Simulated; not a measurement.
# The hydrogen interstitial H_i (antibonding, by P) in BP (F-43m) at charge 0

Aim: the structure, spin and electronic states of H_i (antibonding, by P) in BP (F-43m) with charge 0. The model is a cell of 54 host atoms with 1 H put in.

Main program and level: unnamed code; plane-wave PAW DFT, r2SCAN; relaxation and single points of a defect supercell.

## (1) Starting point

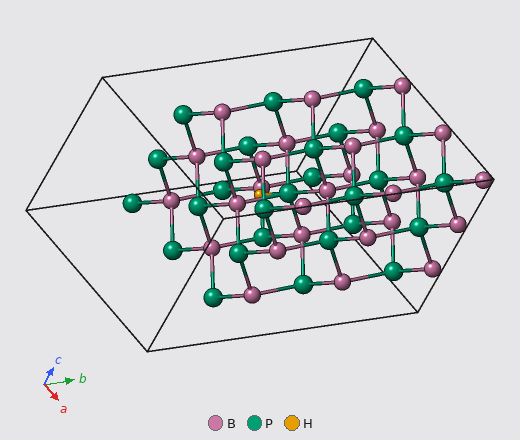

The starting structure, seen from a free direction (boron pink, phosphorus teal, hydrogen orange).

The cell holds 55 atoms: 27 B, 27 P and 1 H. Cell: a = 9.479 Å, b = 9.479 Å, c = 9.479 Å, α = 60.0°, β = 60.0°, γ = 60.0°. It derives from BP (space group F-43m). Nearest the centre at fractional (0.189, 0.523, 0.523): H55 at 0.00 Å, P10 at 1.41 Å, B17 at 1.98 Å, B33 at 1.98 Å, B29 at 1.98 Å, P46 at 2.17 Å, P4 at 2.17 Å, P8 at 2.17 Å.

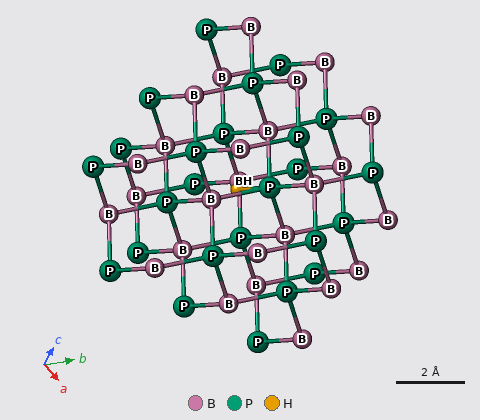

The atoms within 5 Å of the centre.

As a file:

```xyz
55
Lattice="0.0000 6.7025 6.7025 6.7025 0.0000 6.7025 6.7025 6.7025 0.0000" Properties=species:S:1:pos:R:3 pbc="T T T"
B     0.0000    0.0000    0.0000
P     3.3512    3.3512    3.3512
B     2.2342    2.2342    0.0000
P     5.5854    5.5854    3.3512
B     4.4683    4.4683    0.0000
P     7.8196    7.8196    3.3512
B     2.2342    0.0000    2.2342
P     5.5854    3.3512    5.5854
B     4.4683    2.2342    2.2342
P     7.8196    5.5854    5.5854
B     6.7025    4.4683    2.2342
P    10.0537    7.8196    5.5854
B     4.4683    0.0000    4.4683
P     7.8196    3.3512    7.8196
B     6.7025    2.2342    4.4683
P    10.0537    5.5854    7.8196
B     8.9367    4.4683    4.4683
P    12.2879    7.8196    7.8196
B     0.0000    2.2342    2.2342
P     3.3512    5.5854    5.5854
B     2.2342    4.4683    2.2342
P     5.5854    7.8196    5.5854
B     4.4683    6.7025    2.2342
P     7.8196   10.0537    5.5854
B     2.2342    2.2342    4.4683
P     5.5854    5.5854    7.8196
B     4.4683    4.4683    4.4683
P     7.8196    7.8196    7.8196
B     6.7025    6.7025    4.4683
P    10.0537   10.0537    7.8196
B     4.4683    2.2342    6.7025
P     7.8196    5.5854   10.0537
B     6.7025    4.4683    6.7025
P    10.0537    7.8196   10.0537
B     8.9367    6.7025    6.7025
P    12.2879   10.0537   10.0537
B     0.0000    4.4683    4.4683
P     3.3512    7.8196    7.8196
B     2.2342    6.7025    4.4683
P     5.5854   10.0537    7.8196
B     4.4683    8.9367    4.4683
P     7.8196   12.2879    7.8196
B     2.2342    4.4683    6.7025
P     5.5854    7.8196   10.0537
B     4.4683    6.7025    6.7025
P     7.8196   10.0537   10.0537
B     6.7025    8.9367    6.7025
P    10.0537   12.2879   10.0537
B     4.4683    4.4683    8.9367
P     7.8196    7.8196   12.2879
B     6.7025    6.7025    8.9367
P    10.0537   10.0537   12.2879
B     8.9367    8.9367    8.9367
P    12.2879   12.2879   12.2879
H     7.0056    4.7714    4.7714
```

Screening for the image-charge correction: ε∞ = 9.31, ε0 = 9.42, computed on the host (DFPT, PBEsol, on the r2SCAN cell), and a cell off the functional's own equilibrium shifts the ionic part.

The relaxed host is scaled by −1.5 % along all axes; the dielectric constants are those of the unstrained host.

The cell's shortest repeat is 9.5 Å.

Spin is on, and the cell's moment is fixed at 1 μB.

## (2) Relaxing the atoms, r2SCAN

Each atom starts 0.05 Å or so off its site in a random direction: a symmetric start keeps its symmetry, and would miss off-centre moves and Jahn–Teller distortions. Forces are taken on a 2×2×2 shifted mesh. The electron count is odd, so at least one spin is unpaired; this run locks the moment at 1 μB.

The input, q0_M1.relax/input.yaml:

```yaml
crystal:
  lattice:
    - [0.0, 2.23416263, 2.23416263]
    - [2.23416263, 0.0, 2.23416263]
    - [2.23416263, 2.23416263, 0.0]
  atoms:
    - { symbol: B, position: [0.0, 0.0, 0.0] }
    - { symbol: P, position: [0.75, 0.75, 0.75] }
  supercell: [3, 3, 3]
  defects:
    - { interstitial: { symbol: H, position: [0.189277, 0.522611, 0.522611] } }
basis:
  ecutwfc: 500
  xc_grid: 2
hamiltonian:
  xc: r2scan
  pseudopotentials: { kind: paw, paw: { folder: soft_1 } }
kpoints:
  mp_grid: { grid: [2, 2, 2], shift: [0.5, 0.5, 0.5] }
magnetization:
  spin_polarized: true
  initial_magnetization: 1
  spin_locking: { lock_magnetization: hard }
scf:
  occupations: { method: fixed }
  max_iter: 60
output:
  forces: true
  charged_corrections: { epsilon: 9.31, static_epsilon: 9.42 }
relax:
  f_tol: 0.02
  max_steps: 80
  random_displacement: { amplitude: 0.05, seed: 8180 }
checkpoint:
  write: "../q0_M1.relax.run"
  compress: false
  write_wavefunctions: true
  write_every: 100000
```

Run with:

```
$ dft run input.yaml --threads 4 --pin off --max-ram 7536MiB --backend cpu --events-out ev --progress --plain --runs-dir out
```

Numbers of over 12 decimals in the logs are rounded to 6 here.

The program printed:

```text
[... repeated set-up lines and file paths are left out, and long positions are rounded to six places ...]
Warning: This run holds its total moment fixed (magnetization.spin_locking.lock_magnetization: hard) and mixes its density by anderson or broyden (scf.mixing.algorithm, typed or taken by auto). [...]
Engine: dft, x86_64-unknown-linux-gnu
Pseudopotentials: kind: paw
Pseudopotential: B, paw, valence charge 3, recommended cutoff 500 eV (meta_gga), soft_1/B.paw
Pseudopotential: P, paw, valence charge 5, recommended cutoff 500 eV (meta_gga), soft_1/P.paw
Pseudopotential: H, paw, valence charge 1, recommended cutoff 500 eV (meta_gga), soft_1/H.paw
Functional definition: r2SCAN
  parameter k0 = 0.174
  parameter k1 = 0.065
  parameter a1 = 4.9479
  exchange = r2scan_x(k0 = k0, k1 = k1, a1 = a1)
  correlation = r2scan_c
Crystal: 55 atoms, lattice volume = 602.196 Å³
Basis set: ecut = 500 eV, 15353 PW (Γ), exchange–correlation on 144×144×144 points (8 copies of the dense FFT grid, shifted against one another)
Bands: 164, of which v1, the nominal top of the filled ones, is band 109 counted from 1 (108 counted from 0)
Symmetry: 1 space group operations
k-points: 4 of 8 (time reversal used)
Non-local potential: B, projectors of the file, l = 0: 2, l = 1: 2, l = 2: 1
Non-local potential: P, projectors of the file, l = 0: 2, l = 1: 2, l = 2: 1
Non-local potential: H, projectors of the file, l = 0: 2, l = 1: 1
PAW form: soft (Blöchl's): semilocal exchange-correlation on the pseudo side does not see the compensation charge
PAW frozen core: B, regenerated for the run's functional (the file was generated under x = pbe(κ = 0.804, μ = 0.219515), c = pbe(β = 0.066725))
PAW frozen core: P, regenerated for the run's functional (the file was generated under x = pbe(κ = 0.804, μ = 0.219515), c = pbe(β = 0.066725))
PAW one-centre angular grid: B, 302 points (default); XC on 223 of its mesh's 2233 points in the sphere
PAW one-centre angular grid: P, 302 points (default); XC on 160 Gauss nodes
PAW one-centre angular grid: H, 302 points (default); XC on 160 Gauss nodes
Initial density: superposition of atomic densities (chi_scale 0.1, normalization cell)
Starting moments: Σ|m| = 1 μB on 55 of 55 sites
Initial wavefunctions: pseudopotential atomic-orbital guess
Functional: x = r2scan, c = r2scan; τ floored in thin density (d = 2e-4 eV/Å³)
SCF iter   1: F=—  HF=-24772.149977 eV  |F-HF|=—  |Δ(HF+E_count)|=         —  Δρ=4.67e-2 (↑4.67e-2 ↓4.59e-2)  dr2=5.45e1  dr2_τ=1.64e0  dr2_m=8.61e-2  M=1.000 μB ∫|m|=1.003 μB  β_m=1.20  ethr=3.10e-3  ⟨swp⟩=5.8  Hψ=4702  notcnv=0  defer=402
preconditioner: auto → Resta (q_TF=auto, 2.302 Å⁻¹)  ε∞=4.4  [insulator: Δε(μ)=0.407 eV  Ē_g=12.027 eV  n_scr=136 (ndim 8)  ℏωp=22.3 eV  f_vac=0.000  ε∞_Penn≈4.4]
spin=Collinear: Resta preconditioning applied to the charge; magnetization (m = ρ↑ − ρ↓) channel mixes plain (no charge-response kernel on spin).
SCF iter   2: F=—  HF=-24764.953279 eV  |F-HF|=—  |Δ(HF+E_count)|=    7.20e0  Δρ=3.20e-2 (↑3.20e-2 ↓3.18e-2)  dr2=2.47e1  dr2_τ=5.55e-2  dr2_m=3.36e-3  M=1.000 μB ∫|m|=1.109 μB  β_m=1.20  ethr=3.10e-3  ⟨swp⟩=2.5  Hψ=2287  notcnv=0  defer=407  κ⁻¹=1.0e0(r=1)
SCF iter   3: F=—  HF=-24761.043818 eV  |F-HF|=—  |Δ(HF+E_count)|=    3.91e0  Δρ=1.11e-2 (↑1.09e-2 ↓1.11e-2)  dr2=2.68e0  dr2_τ=1.12e-2  dr2_m=4.21e-3  M=1.000 μB ∫|m|=1.213 μB  β_m=1.20  ethr=3.10e-3  ⟨swp⟩=2.6  Hψ=1859  notcnv=0  defer=410  κ⁻¹=6.6e-2(r=2)
SCF iter   4: F=—  HF=-24760.966172 eV  |F-HF|=—  |Δ(HF+E_count)|=   7.76e-2  Δρ=5.38e-3 (↑5.38e-3 ↓5.38e-3)  dr2=7.08e-1  dr2_τ=2.17e-3  dr2_m=4.91e-4  M=1.000 μB ∫|m|=1.169 μB  β_m=1.20  ethr=1.24e-3  ⟨swp⟩=3.5  Hψ=1824  notcnv=0  defer=428  κ⁻¹=6.2e-3(r=3)
SCF iter   5: F=—  HF=-24760.927847 eV  |F-HF|=—  |Δ(HF+E_count)|=   3.83e-2  Δρ=1.12e-3 (↑1.09e-3 ↓1.12e-3)  dr2=1.24e-2  dr2_τ=5.24e-4  dr2_m=1.82e-3  M=1.000 μB ∫|m|=1.115 μB  β_m=1.20  ethr=3.26e-4  ⟨swp⟩=2.9  Hψ=2019  notcnv=0  defer=428  κ⁻¹=2.0e-4(r=4)
SCF iter   6: F=—  HF=-24760.937886 eV  |F-HF|=—  |Δ(HF+E_count)|=   1.00e-2  Δρ=7.10e-4 (↑7.10e-4 ↓7.01e-4)  dr2=5.23e-3  dr2_τ=1.92e-4  dr2_m=3.91e-5  M=1.000 μB ∫|m|=1.146 μB  β_m=1.20  ethr=5.72e-6  ⟨swp⟩=3.5  Hψ=1844  notcnv=0  defer=428  κ⁻¹=8.7e-5(r=5)
SCF iter   7: F=—  HF=-24760.940001 eV  |F-HF|=—  |Δ(HF+E_count)|=   2.12e-3  Δρ=3.89e-4 (↑3.89e-4 ↓3.87e-4)  dr2=1.54e-3  dr2_τ=5.56e-5  dr2_m=2.62e-5  M=1.000 μB ∫|m|=1.150 μB  β_m=1.20  ethr=2.41e-6  ⟨swp⟩=2.4  Hψ=1550  notcnv=0  defer=428  κ⁻¹=3.3e-5(r=6)
SCF iter   8: F=—  HF=-24760.941361 eV  |F-HF|=—  |Δ(HF+E_count)|=   1.36e-3  Δρ=4.90e-5 (↑4.04e-5 ↓4.90e-5)  dr2=3.76e-5  dr2_τ=9.47e-7  dr2_m=2.42e-6  M=1.000 μB ∫|m|=1.147 μB  β_m=1.20  ethr=7.09e-7  ⟨swp⟩=2.0  Hψ=1821  notcnv=0  defer=428  κ⁻¹=1.3e-6(r=7)
SCF iter   9: F=—  HF=-24760.941355 eV  |F-HF|=—  |Δ(HF+E_count)|=   6.20e-6  Δρ=2.44e-5 (↑2.44e-5 ↓2.39e-5)  dr2=1.20e-5  dr2_τ=5.55e-7  dr2_m=1.02e-7  M=1.000 μB ∫|m|=1.146 μB  β_m=1.20  ethr=4.61e-9  ⟨swp⟩=5.0  Hψ=3901  notcnv=0  κ⁻¹=3.7e-7(r=8)
SCF iter  10: F=—  HF=-24760.941343 eV  |F-HF|=—  |Δ(HF+E_count)|=   1.20e-5  Δρ=9.03e-6 (↑9.03e-6 ↓8.87e-6)  dr2=8.52e-7  dr2_τ=1.28e-7  dr2_m=9.32e-8  M=1.000 μB ∫|m|=1.145 μB  β_m=1.20  ethr=4.61e-9  ⟨swp⟩=4.4  Hψ=3614  notcnv=0  κ⁻¹=7.6e-8(r=8)
SCF iter  11: F=-24760.941341 eV  HF=-24760.941341 eV  |F-HF|=3.28e-7  |Δ(HF+E_count)|=   1.08e-6  Δρ=4.44e-6 (↑4.44e-6 ↓4.29e-6)  dr2=2.19e-7  dr2_τ=4.13e-8  dr2_m=5.01e-9  M=1.000 μB ∫|m|=1.145 μB  ethr=3.92e-10  ⟨swp⟩=3.0  Hψ=3080  notcnv=0
SCF 1 converged in 11 iterations: F = -24760.941341 eV  dr2 = 2.19e-7
  greatest PAW one-centre occupation: 0.769 electrons in one spin orbital (limit 2), on the P atom at site 7 (counted from 0), in its partial waves of l = 0
relax step   1: F+E_penalty+E_count = -24760.94134112 eV  Δ(F+E_penalty+E_count) = +0.000e0 eV  max|allowed force component| = 2.070e0 eV/Å  Δτ_max = 0.0000 Å  (11 SCF iters, dr2 threshold 1.00e-5 eV, accepted)
[... the SCF cycles and remarks between the steps are left out from here to the last step ...]
relax step   2: F+E_penalty+E_count = -24762.28448332 eV  Δ(F+E_penalty+E_count) = -1.343e0 eV  max|allowed force component| = 1.081e0 eV/Å  Δτ_max = 0.1241 Å  (7 SCF iters, dr2 threshold 1.00e-4 eV, accepted)
relax step   3: F+E_penalty+E_count = -24762.72464052 eV  Δ(F+E_penalty+E_count) = -4.402e-1 eV  max|allowed force component| = 1.697e-1 eV/Å  Δτ_max = 0.2000 Å  (7 SCF iters, dr2 threshold 7.30e-5 eV, accepted)
relax step   4: F+E_penalty+E_count = -24762.75034585 eV  Δ(F+E_penalty+E_count) = -2.571e-2 eV  max|allowed force component| = 3.329e-2 eV/Å  Δτ_max = 0.2000 Å  (9 SCF iters, dr2 threshold 1.80e-6 eV, accepted)
relax step   5: F+E_penalty+E_count = -24762.74987653 eV  Δ(F+E_penalty+E_count) = +4.693e-4 eV  max|allowed force component| = 3.595e-2 eV/Å  Δτ_max = 0.0016 Å  (7 SCF iters, rejected (line search))
relax step   6: F+E_penalty+E_count = -24762.75051171 eV  Δ(F+E_penalty+E_count) = -1.659e-4 eV  max|allowed force component| = 1.992e-2 eV/Å  Δτ_max = 0.0008 Å  (7 SCF iters, accepted)
relax step   7: F+E_penalty+E_count = -24762.75030517 eV  Δ(F+E_penalty+E_count) = +2.065e-4 eV  max|allowed force component| = 3.617e-2 eV/Å  Δτ_max = 0.0486 Å  (8 SCF iters, rejected (line search))
SCF iter   1: F=—  HF=-24762.748596 eV  |F-HF|=—  |Δ(HF+E_count)|=         —  Δρ=5.41e-4 (↑5.41e-4 ↓2.71e-4)  dr2=1.13e-3  dr2_τ=7.88e-5  dr2_m=6.38e-4  M=1.000 μB ∫|m|=1.167 μB  β_m=1.20  ethr=4.84e-6  ⟨swp⟩=5.5  Hψ=2679  notcnv=0  defer=427
SCF iter   2: F=—  HF=-24762.750664 eV  |F-HF|=—  |Δ(HF+E_count)|=   2.07e-3  Δρ=2.05e-4 (↑2.05e-4 ↓1.77e-4)  dr2=5.48e-4  dr2_τ=1.37e-6  dr2_m=9.76e-6  M=1.000 μB ∫|m|=1.167 μB  β_m=1.20  ethr=5.22e-7  ⟨swp⟩=3.0  Hψ=2263  notcnv=0  defer=427  κ⁻¹=1.0e0(r=1)
SCF iter   3: F=—  HF=-24762.750794 eV  |F-HF|=—  |Δ(HF+E_count)|=   1.30e-4  Δρ=1.29e-4 (↑1.25e-4 ↓1.29e-4)  dr2=2.43e-4  dr2_τ=5.91e-7  dr2_m=8.33e-7  M=1.000 μB ∫|m|=1.167 μB  β_m=1.20  ethr=2.52e-7  ⟨swp⟩=2.0  Hψ=1724  notcnv=0  defer=427  κ⁻¹=8.6e-2(r=2)
SCF iter   4: F=—  HF=-24762.750882 eV  |F-HF|=—  |Δ(HF+E_count)|=   8.89e-5  Δρ=4.98e-5 (↑2.64e-5 ↓4.98e-5)  dr2=2.03e-5  dr2_τ=9.88e-8  dr2_m=1.89e-6  M=1.000 μB ∫|m|=1.167 μB  β_m=1.20  ethr=1.12e-7  ⟨swp⟩=2.0  Hψ=1802  notcnv=0  defer=427  κ⁻¹=1.8e-2(r=3)
SCF iter   5: F=—  HF=-24762.750739 eV  |F-HF|=—  |Δ(HF+E_count)|=   1.44e-4  Δρ=1.55e-5 (↑1.06e-5 ↓1.55e-5)  dr2=3.63e-6  dr2_τ=1.50e-8  dr2_m=8.50e-8  M=1.000 μB ∫|m|=1.167 μB  β_m=1.20  ethr=9.37e-9  ⟨swp⟩=2.6  Hψ=1910  notcnv=0  defer=427  κ⁻¹=3.1e-3(r=4)
SCF iter   6: F=—  HF=-24762.750742 eV  |F-HF|=—  |Δ(HF+E_count)|=   2.98e-6  Δρ=7.58e-6 (↑7.58e-6 ↓6.35e-6)  dr2=8.91e-7  dr2_τ=6.56e-9  dr2_m=1.05e-8  M=1.000 μB ∫|m|=1.167 μB  β_m=1.20  ethr=1.67e-9  ⟨swp⟩=2.5  Hψ=1806  notcnv=0  defer=427  κ⁻¹=6.5e-4(r=5)
SCF iter   7: F=—  HF=-24762.750742 eV  |F-HF|=—  |Δ(HF+E_count)|=   3.36e-7  Δρ=2.97e-6 (↑2.97e-6 ↓2.62e-6)  dr2=9.89e-8  dr2_τ=9.84e-10  dr2_m=3.07e-9  M=1.000 μB ∫|m|=1.167 μB  β_m=1.20  ethr=4.61e-11  ⟨swp⟩=3.0  Hψ=4388  notcnv=0  κ⁻¹=5.7e-5(r=6)
SCF iter   8: F=-24762.750742 eV  HF=-24762.750742 eV  |F-HF|=2.75e-8  |Δ(HF+E_count)|=   1.11e-7  Δρ=1.48e-6 (↑1.35e-6 ↓1.48e-6)  dr2=2.59e-8  dr2_τ=2.55e-10  dr2_m=3.08e-10  M=1.000 μB ∫|m|=1.167 μB  ethr=4.56e-11  ⟨swp⟩=4.0  Hψ=3551  notcnv=0
SCF 8 converged in 8 iterations: F = -24762.750742 eV  dr2 = 2.59e-8
relax step   8: F+E_penalty+E_count = -24762.75074229 eV  Δ(F+E_penalty+E_count) = -2.306e-4 eV  max|allowed force component| = 7.030e-3 eV/Å  Δτ_max = 0.0192 Å  (8 SCF iters, accepted)
NSCF: frozen V_eff on 4 k-points
the band table was solved once a step of the walk had ended and its energy, with any forces and stress, was formed, with the checks that follow a solve (7668 applications of the Hamiltonian). They found nothing against the state; [...]
iter 1 solved again at ethr=1.19e-11 eV; its pass at ethr=3.10e-3 eV (dr2=2.59e-8 eV) is discarded
SCF iter   1: F=—  HF=-24762.750742 eV  |F-HF|=—  |Δ(HF+E_count)|=         —  Δρ=1.48e-6 (↑1.35e-6 ↓1.48e-6)  dr2=2.59e-8  dr2_τ=2.55e-10  dr2_m=3.07e-10  M=1.000 μB ∫|m|=1.167 μB  β_m=1.20  ethr=1.19e-11  ⟨swp⟩=1.0  Hψ=3656  notcnv=0
SCF iter   2: F=-24762.750742 eV  HF=-24762.750742 eV  |F-HF|=1.70e-8  |Δ(HF+E_count)|=   1.53e-8  Δρ=1.07e-6 (↑1.03e-6 ↓1.07e-6)  dr2=1.37e-8  dr2_τ=1.30e-10  dr2_m=1.70e-11  M=1.000 μB ∫|m|=1.167 μB  ethr=1.19e-11  ⟨swp⟩=3.0  Hψ=2479  notcnv=0
SCF 9 converged in 2 iterations: F = -24762.750742 eV  dr2 = 1.37e-8
NSCF: frozen V_eff on 4 k-points
the band table was solved once a step of the walk had ended and its energy, with any forces and stress, was formed, with the checks that follow a solve (4857 applications of the Hamiltonian). They found nothing against the state; [...]
SCF converged after 2 iterations
Stability not checked: this state was not tested for a lower state beside it, because the mixer in use, unlike msr1, does not test its closes by its own steps (another_mixer; see scf.mixing.algorithm and scf.lower_state_search)
Magnetization: 1.0000 μB (109.0000 up, 108.0000 down)
Absolute magnetization: 1.1694 μB (∫|ρ↑−ρ↓|, with the PAW one-centre terms)
Spin contamination: 0.0068 ħ² per cell (⟨S²⟩ above its minimum at these occupations)
Per-site moments (μB) at R_I (Å): [(0.00132709, 0.797290), (0.00173589, 0.795914), (0.00269185, 0.798167), [... 52 left out ...]
Free energy (F): -24762.750742 eV
Harris-Foulkes:  -24762.750742 eV  (|F-HF|=1.70e-8)
Internal energy: -24762.750742 eV  (E = F + TS)
E sigma→0 (E₀):  -24762.750742 eV
Fermi energy:    9.652002 (↑ 9.628278, ↓ 9.652002) eV
--- Per-component energies (eV) ---
  E_band       = 618.073798
  E_kinetic    = 3342.451849
  E_local      = -1539.289535  (includes V_loc(G=0)·N_el)
  E_nonlocal   = 1055.146337
  E_hartree    = 446.803352
  E_xc         = -2773.714422
  E_vxc        = -2989.814432  (∫ρ·V_xc dr)
  E_paw        = -17435.716316  (= ΣΔE_a)
  E_vpaw       = -279.773152  (= ΣTr[D̂ρ^β])
  E_aug_tail   = -0.000056  (compensation charges beyond the density's cutoff)
  E_vtau       = 135.746063  (kinetic-family band-sum trace: ∫τ·v_τ [+ j·A + Jᵃ·Aᵃ] dr)
  E_ewald      = -7855.481271
  E_core_change = -2.950681  (= ΣΔE_core)
  E_smearing   = -0.000000  (= −TS)
  E_closure    = 0.000000  (closes the sum)
  Σ components = -24762.750742   (vs F -24762.750742, Δ=0.00e0)
--- Forces (eV/Å), atoms counted from 1 ---
  atom   1  B      0.00083995    -0.00166017    -0.00102159
  atom   2  P     -0.00016928    -0.00174956    -0.00201791
  [... 1 atom left out ...]
  atom   4  P     -0.00174909     0.00110804     0.00032825
  [... 3 atoms left out ...]
  atom   8  P     -0.00132549    -0.00165366     0.00058527
  [... 1 atom left out ...]
  atom  10  P      0.00648556     0.00484741     0.00699445
  atom  11  B     -0.00082209    -0.00083351    -0.00158264
  [... 3 atoms left out ...]
  atom  15  B      0.00065906    -0.00072148     0.00075421
  [... 1 atom left out ...]
  atom  17  B     -0.00220717     0.00067141     0.00135103
  [... 11 atoms left out ...]
  atom  29  B      0.00087267    -0.00089621     0.00118004
  [... 3 atoms left out ...]
  atom  33  B      0.00197006     0.00107850    -0.00188687
  [... 12 atoms left out ...]
  atom  46  P      0.00114527    -0.00018291    -0.00006366
  [... 8 atoms left out ...]
  atom  55  H      0.00002025    -0.00049301    -0.00044528
  max |Σ_I F_I| component: 5.27e-3 eV/Å
--- Band table (eV; the first three rows and the last of 8) ---
  k-point 0 ↑: bands = ["-6.7675", "-5.7053", "-5.1356", "-4.9416", [... 156 left out ...] "16.4504", "16.4505", "17.1534", "17.6140"]
  k-point 1 ↑: bands = ["-6.4190", "-6.0437", "-5.6803", "-5.3617", [... 156 left out ...] "16.4284", "16.5603", "16.6011", "16.6839"]
  [... further k-points left out ...]
--- Relaxed structure (8 steps of the walk, 6 accepted, 0 SCFs on fresh bases) ---
  F+E_penalty+E_count = -24762.75074229 eV   max|allowed force component| = 7.030e-3 eV/Å
  atoms:
    - { symbol: B, position: [0.000629, -0.000271, 0.000826] }
    - { symbol: P, position: [0.250613, 0.249502, 0.250605] }
    [... 1 atom left out ...]
    - { symbol: P, position: [0.250711, 0.249266, 0.584328] }
    [... 3 atoms left out ...]
    - { symbol: P, position: [0.250721, 0.583222, 0.250372] }
    [... 1 atom left out ...]
    - { symbol: P, position: [0.250573, 0.583061, 0.584185] }
    - { symbol: B, position: [-0.000638, 0.331876, 0.668796] }
    [... 3 atoms left out ...]
    - { symbol: B, position: [-0.000635, 0.667691, 0.332971] }
    [... 1 atom left out ...]
    - { symbol: B, position: [-0.000879, 0.667788, 0.668900] }
    [... 11 atoms left out ...]
    - { symbol: B, position: [0.335293, 0.331616, 0.668904] }
    [... 3 atoms left out ...]
    - { symbol: B, position: [0.335299, 0.667790, 0.332728] }
    [... 12 atoms left out ...]
    - { symbol: P, position: [0.916753, 0.583224, 0.584324] }
    [... 8 atoms left out ...]
    - { symbol: H, position: [0.168015, 0.500336, 0.501452] }
```

Run time: 2.4 min. Hardware: 4 threads of AMD EPYC 9R45, shared host; peak memory 3.5 GiB.

(Continued in part 2 of 2.)

[Logs are printed without paths, hosts, clocks, repeated set-up lines and the standing remarks that a program may print on its own settings, such as how far it seeks lower states.]

[Hosts, paths, dates, database ids (printed as entryN), source tags and the programs' standing remarks are cut or masked in the printed files.]

[A defect's name tells the site on which it was built; relaxed atoms can leave that site.]

[For some hosts the program warned that the k-mesh of the response run may be too coarse for force constants and the static dielectric constant; such warnings are not shown here.]
